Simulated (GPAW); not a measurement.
**How RbCl absorbs and reflects light**

Aim: the dielectric function of RbCl, and the optical constants that follow from it. The cell comes from an older database entry, whose edges can differ from later determinations, mostly by under a per cent.

Program: GPAW 26.7.0. Level of theory: DFT, PBE, plane-wave PAW (GPAW data sets), scalar-relativistic, RPA, optical limit. Results are calculated unless marked as measured.

The database entry behind the starting cell differs from later determinations by our own check (about 0.5 % short), so it need not match the best structure at ambient conditions.

## Step 1: The structure

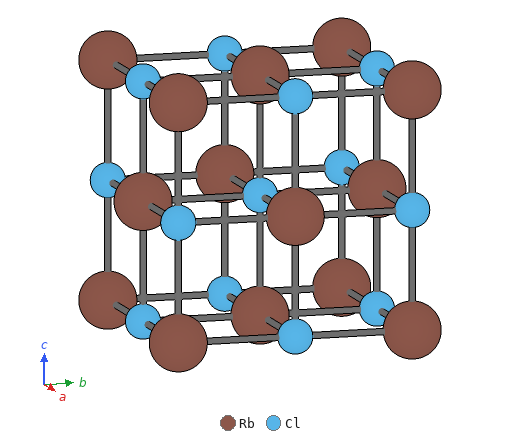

The cell as given, slightly off an axis (rubidium brown, chlorine blue). This picture shows the conventional cell, with its axes. Some periodic images of atoms are drawn too.

As a file:

```xyz
2
Lattice="0.0000 3.2740 3.2740 3.2740 0.0000 3.2740 3.2740 3.2740 0.0000" Properties=species:S:1:pos:R:3 pbc="T T T"
Rb    0.0000    0.0000    0.0000
Cl    3.2740    3.2740    3.2740
```

## Step 2: Bands for the response

At the fixed density, many empty bands are solved on the mesh of the response, since the spectrum sums over them.

This step: DFT, PBE, plane-wave PAW (GPAW data sets), scalar-relativistic, bands at fixed density (GPAW 26.7.0).

Input file nscf.py:

```python
from ase.dft.bandgap import bandgap
from gpaw import GPAW, FermiDirac

calc = GPAW('gs.gpw').fixed_density(kpts={'size': (9, 9, 9), 'gamma': True}, nbands=66, convergence={'bands': 60},
                                    occupations=FermiDirac(0.001), txt='nscf.txt')
print('gap (eV)', bandgap(calc, output=None)[0])
print('direct gap (eV)', bandgap(calc, direct=True, output=None)[0])
print('top band over the Fermi level (eV)', min(calc.get_eigenvalues(kpt=k)[59] for k in range(len(calc.get_ibz_k_points()))) - calc.get_fermi_level())
calc.write('full.gpw', mode='all')
```

The run is started by

```bash
$ OMP_NUM_THREADS=1 python nscf.py
```

Numbers of over 12 decimals in the logs are rounded to 6 here.

The log of the run:

```text
Diagonalizing LCAO Hamiltonian
Converting LCAO to pw mode
convergence criteria:
- Maximum integral of absolute [eigenst]ate change: 4e-08 eV^2 / valence electron
maximum number of iterations: 150

SCF iterations
|iter     |      energy | eigst |  dens |
|iter:   1||             | +4.05 |       |
|iter:   2||             | +2.80 |       |
|iter:   3||             | +1.60 |       |
|iter:   4||             | +0.19 |       |
|iter:   5||             | -0.79 |       |
|iter:   6||             | -1.74 |       |
|iter:   7||             | -2.48 |       |
|iter:   8||             | -3.31 |       |
|iter:   9||             | -4.05 |       |
|iter:  10||             | -4.82 |       |
|iter:  11||             | -5.37 |       |
|iter:  12||             | -5.80 |       |
|iter:  13||             | -6.23 |       |
|iter:  14||             | -6.56 |       |
|iter:  15||             | -6.98 |       |
|iter:  16||             | -7.31 |       |
|iter:  17||             | -7.60c|       |
SCF steps: 17
  __  _  _
 | _ |_)|_||  |
 |__||  | ||/\| - 26.7.0

Versions:
  Python: 3.12.14
  ASE:    3.29.0
  Numpy:  2.5.5
  Scipy:  1.18.1
  Libxc:  7.0.0

Input parameters:
  mode=PW(ecut=500.0),
  convergence={'bands': 60},
  gpts=array([24, 24, 24]),
  kpts=MonkhorstPack(size=(9, 9, 9), gamma=True),
  maxiter=150,
  nbands=66,
  occupations=Occupations(name='fermi-dirac', width=0.001, fixmagmom=False),
  parallel={},
  xc=XC(name='PBE')

--- standard output ---
gap (eV) 5.050317
direct gap (eV) 5.050317
top band over the Fermi level (eV) 37.926068
```

Elapsed: 1.9 min, on 1 thread of Arm Neoverse V1, shared host; peak memory 0.22 GiB.

This step gave:

| Quantity | Value |
| --- | --- |
| gap on the k-mesh | 5.050 eV |
| direct gap on the mesh | 5.050 eV |

## Step 3: Dielectric function, RPA

Local fields let the induced charge screen the field inside the cell, which as a rule lowers ε, most along directions where the density is uneven.

This step: DFT, PBE, plane-wave PAW (GPAW data sets), scalar-relativistic, RPA, optical limit (GPAW 26.7.0).

Input file df.py:

```python
from gpaw.response.df import DielectricFunction

df = DielectricFunction('full.gpw', frequencies={'type': 'nonlinear', 'domega0': 0.03, 'omega2': 8},
                        ecut=50,
                        eta=0.15,
                        nbands=60,
                        txt='df.txt')
for direction in ['x']:
    df.get_dielectric_function(xc='RPA', direction=direction, filename=f'df_{direction}.csv')
```

The run is started by

```bash
$ OMP_NUM_THREADS=1 python df.py
```

The log of the run:

```text
Using integrator: PointIntegrator
NonLinearFrequencyDescriptor(from 0.000 to 70.925 eV, 507 points)
Nonperiodic BCs:  [False False False]
Using integrator: PointIntegrator
NonLinearFrequencyDescriptor(from 0.000 to 70.925 eV, 507 points)
Nonperiodic BCs:  [False False False]

Calculating chi0 body with:
    Ground state adapter containing:
    Number of spins: 1
    Number of kpoints: 729
    Number of irreducible kpoints: 35
    Number of completely occupied states: 8
    Number of partially occupied states: 8

    Linear response parametrization:
    q_c: [0.0, 0.0, 0.0]
    Number of frequency points: 507
    Planewave cutoff: 50.0
    Number of bands: 60
    Number of planewaves: 59
    Broadening (eta): 0.15

Integrating chi0 body.

Symmetries of q_c:
    Direct symmetries (Uq -> q): 48
    Indirect symmetries (TUq -> q): 0
In total 48 allowed symmetries.

35 groups of equivalent kpoints. 95.198903% reduction.

Integral kind: spectral function

Calculating chi0 optical extensions with:
    Ground state adapter containing:
    Number of spins: 1
    Number of kpoints: 729
    Number of irreducible kpoints: 35
    Number of completely occupied states: 8
    Number of partially occupied states: 8

    Linear response parametrization:
    Number of frequency points: 507
    Planewave cutoff: 50.0
    Number of bands: 60
    Number of planewaves: 59
    Broadening (eta): 0.15
Integrating chi0 head and wings.

Symmetries of q_c:
    Direct symmetries (Uq -> q): 48
    Indirect symmetries (TUq -> q): 0
In total 48 allowed symmetries.

35 groups of equivalent kpoints. 95.198903% reduction.

Integral kind: spectral function wings
```

Run time: 14 s. Hardware: 1 thread; peak memory 0.29 GiB.

Numbers from this step:

| Property | Result |
| --- | --- |
| electronic dielectric constant ε∞, mean over x, y and z (by symmetry where fewer were run) | 2.198 |
| main peak of Im epsilon, first axis | 10.71 eV |

Some rows of df_x.csv (energy; Re and Im without local fields; Re and Im with them):

```text
0.000000, 2.601715, 0.000000, 2.198297, 0.000000
0.429336, 2.604823, 0.002181, 2.200520, 0.001560
0.878195, 2.614839, 0.004545, 2.207686, 0.003253
1.347938, 2.633161, 0.007218, 2.220803, 0.005171
1.840057, 2.661865, 0.010390, 2.241382, 0.007456
2.356191, 2.704155, 0.014382, 2.271773, 0.010351
2.898142, 2.765252, 0.019787, 2.315843, 0.014311
3.467895, 2.854443, 0.027896, 2.380599, 0.020350
4.067647, 2.990954, 0.042315, 2.480957, 0.031423
4.699832, 3.229704, 0.082251, 2.661773, 0.064304
5.367152, 3.604772, 0.485085, 2.942103, 0.424710
6.072622, 3.752785, 0.911520, 2.942011, 0.761157
6.819608, 3.834444, 1.643616, 2.955501, 1.130374
7.611886, 3.306211, 2.592008, 2.739298, 1.678649
8.453705, 1.748656, 2.004163, 1.449569, 1.638810
9.349861, 3.206775, 1.911079, 2.337891, 0.999054
10.305790, 1.180284, 3.029826, 1.623995, 2.033952
11.327680, 0.064591, 1.456291, 0.347744, 1.867304
12.422601, 1.269980, 0.923554, 0.872621, 0.727675
13.598673, 1.661291, 1.156708, 1.213984, 0.691413
```

Values under the direct gap are tails of Lorentzian lines. Im ε, E ∥ x against photon energy; read off at these points:

```
photon energy (eV)  Im ε, E ∥ x
              0.00            0
              0.50      0.00182
              1.00      0.00373
              1.50      0.00584
              2.00      0.00829
              2.50       0.0113
              3.00       0.0152
              3.50       0.0208
              4.00       0.0297
              4.50       0.0483
              5.00        0.135
              5.50        0.441
              6.00        0.700
              6.50        0.803
              7.00         1.30
              7.50         1.61
              7.91         2.22
              8.00         2.18
              8.50         1.56
              9.00        0.822
              9.50         1.20
             10.00         2.14
             10.10         2.28
             10.50         2.10
             10.74         2.41
             11.00         1.98
             11.50         1.35
             12.00        0.885
             12.50        0.731
             13.00        0.683
             13.50        0.648
```

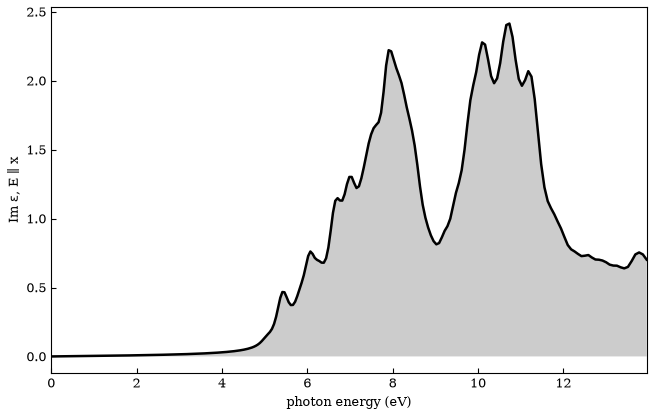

Im ε, E ∥ x, plotted against photon energy.

Re ε, E ∥ x against photon energy:

```
photon energy (eV)  Re ε, E ∥ x
                 0         2.20
                 1         2.21
                 2         2.25
                 3         2.33
                 4         2.47
                 5         2.80
                 6         3.02
                 7         2.87
                 8         2.12
                 9         1.85
                10         2.25
                11        0.888
                12        0.620
                13         1.02
```

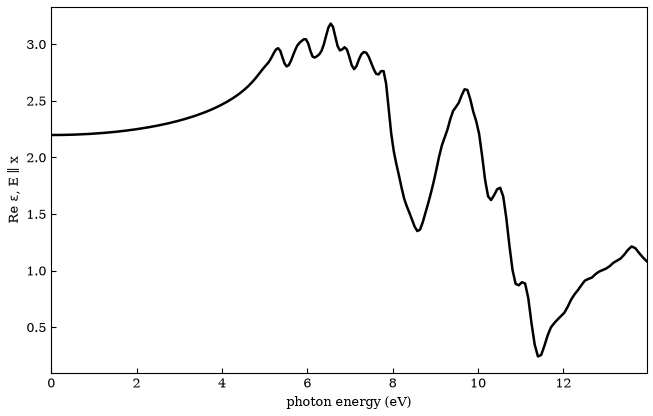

Re ε, E ∥ x against photon energy.

Reflectivity at normal incidence, E ∥ x against photon energy; read off at these points:

```csv
photon energy (eV),"reflectivity at normal incidence, E ∥ x (%)"
0.0,3.78
1.0,3.83
2.0,4.00
3.0,4.32
4.0,4.93
5.0,6.37
6.0,7.93
7.0,8.93
8.0,11.4
9.0,4.15
10.0,11.3
10.8,14.0
11.0,12.4
11.3,15.3
12.0,6.02
13.0,2.47
```

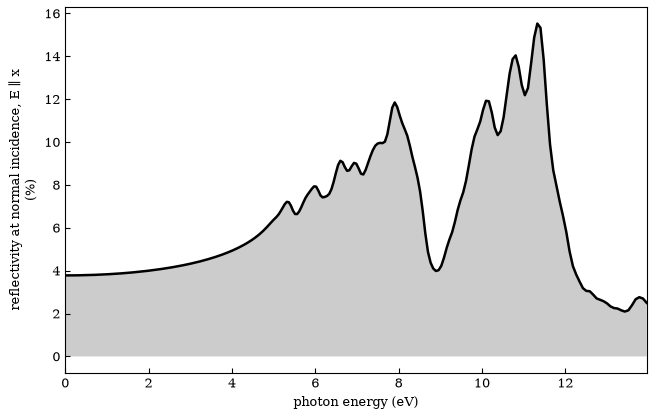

Reflectivity at normal incidence, E ∥ x, plotted against photon energy.

Refractive index n and extinction k against photon energy:

| photon energy (eV) | n | k |
| --- | --- | --- |
| 0 | 1.48 | 0 |
| 1 | 1.49 | 0.00126 |
| 2 | 1.50 | 0.00276 |
| 3 | 1.53 | 0.00499 |
| 4 | 1.57 | 0.00947 |
| 5 | 1.67 | 0.0403 |
| 6 | 1.75 | 0.200 |
| 7 | 1.73 | 0.375 |
| 8 | 1.61 | 0.678 |
| 9 | 1.39 | 0.295 |
| 10 | 1.64 | 0.654 |
| 11 | 1.24 | 0.801 |
| 12 | 0.922 | 0.480 |
| 13 | 1.06 | 0.322 |

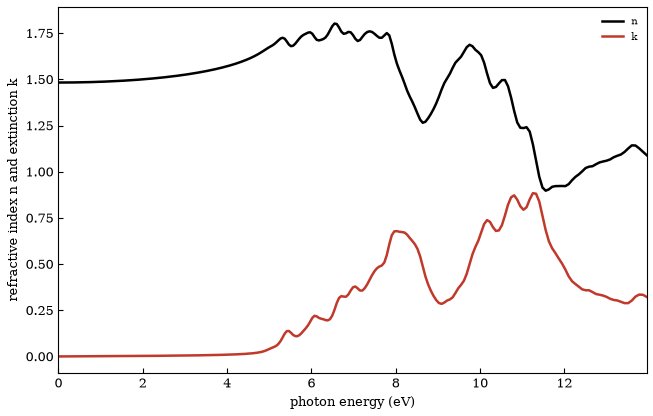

Refractive index n and extinction k against photon energy.

Values under the direct gap are tails of Lorentzian lines. Table of Im ε, E ∥ x by photon energy; read off at these points:

```
photon energy (eV)  without local fields  with local fields
              0.00                     0                  0
              0.50               0.00255            0.00182
              1.00               0.00521            0.00373
              1.50               0.00815            0.00584
              2.00                0.0115            0.00829
              2.50                0.0157             0.0113
              3.00                0.0210             0.0152
              3.50                0.0285             0.0208
              4.00                0.0402             0.0297
              4.50                0.0632             0.0483
              5.00                 0.162              0.135
              5.50                 0.501              0.441
              6.00                 0.841              0.700
              6.50                  1.17              0.803
              7.00                  1.94               1.30
              7.50                  2.49               1.61
              7.91                  3.10               2.22
              8.00                  2.92               2.18
              8.50                  1.92               1.56
              9.00                  1.30              0.822
              9.50                  2.36               1.20
             10.00                  3.70               2.14
             10.50                  3.23               2.10
             10.74                  2.74               2.41
             11.00                  2.10               1.98
             11.50                  1.10               1.35
             12.00                 0.881              0.885
             12.50                 0.977              0.731
             13.00                 0.922              0.683
             13.50                  1.07              0.648
             13.69                  1.20              0.741
```

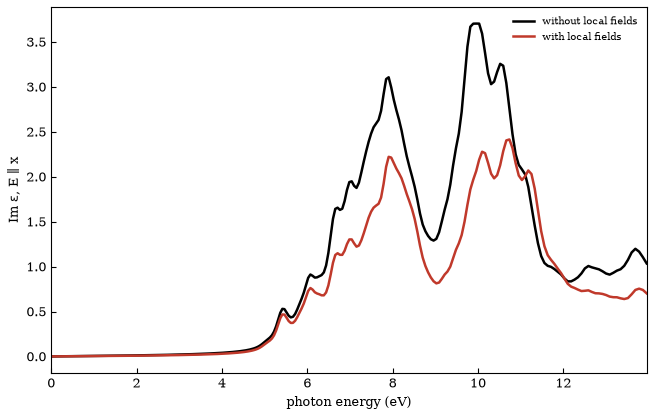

Im ε, E ∥ x, plotted against photon energy.

Optical constants at common wavelengths, from n + ik = √ε:

```csv
wavelength (nm),n,k,R (%),1/α
1550,1.49,0.001,3.8,124 µm
633,1.50,0.003,4.0,19 µm
532,1.51,0.003,4.1,13 µm
450,1.52,0.004,4.2,8.3 µm
405,1.53,0.005,4.4,6.2 µm
365,1.54,0.006,4.5,4.6 µm
248,1.67,0.040,6.4,490 nm
```

Below the direct gap, k and the depth come from the tails of the Lorentzian lines, not from transitions.

Rows near the edge hang on the gap, which this functional as a rule makes too small, and phonon-assisted absorption is left out.

## Step 4: Results

- electronic dielectric constant ε∞, mean over x, y and z (by symmetry where fewer were run) (RPA): 2.20
- main peak of Im epsilon, first axis: 10.7 eV

At this level (PBE, RPA) RbCl has ε∞ = 2.20 and n = 1.49 at 1550 nm, and Im ε peaks at 10.7 eV. On the mesh the gap is 5.05 eV and the least direct gap 5.05 eV. Local fields change the static value along x from 2.60 to 2.20 (-16 %). Distinct maxima of Im ε, read by a parabola through the highest points, lie at 7.93 eV (2.2), 10.12 eV (2.3), 10.71 eV (2.4) and 11.19 eV (2.1). Excitons and phonon-assisted transitions are missing; PBE gaps are as a rule too small, which pulls the onset down and ε∞ up. The sum runs over mesh points, so small or evenly spaced maxima can still be ripples of the mesh.

[Machine, clock and banner lines and Python warnings are left out of the logs.]

[Logs are printed without paths, hosts, clocks, repeated set-up lines and the standing remarks that a program may print on its own settings, such as how far it seeks lower states.]

[Hosts, paths, dates, database ids (printed as entryN), source tags and the programs' standing remarks are cut or masked in the printed files.]
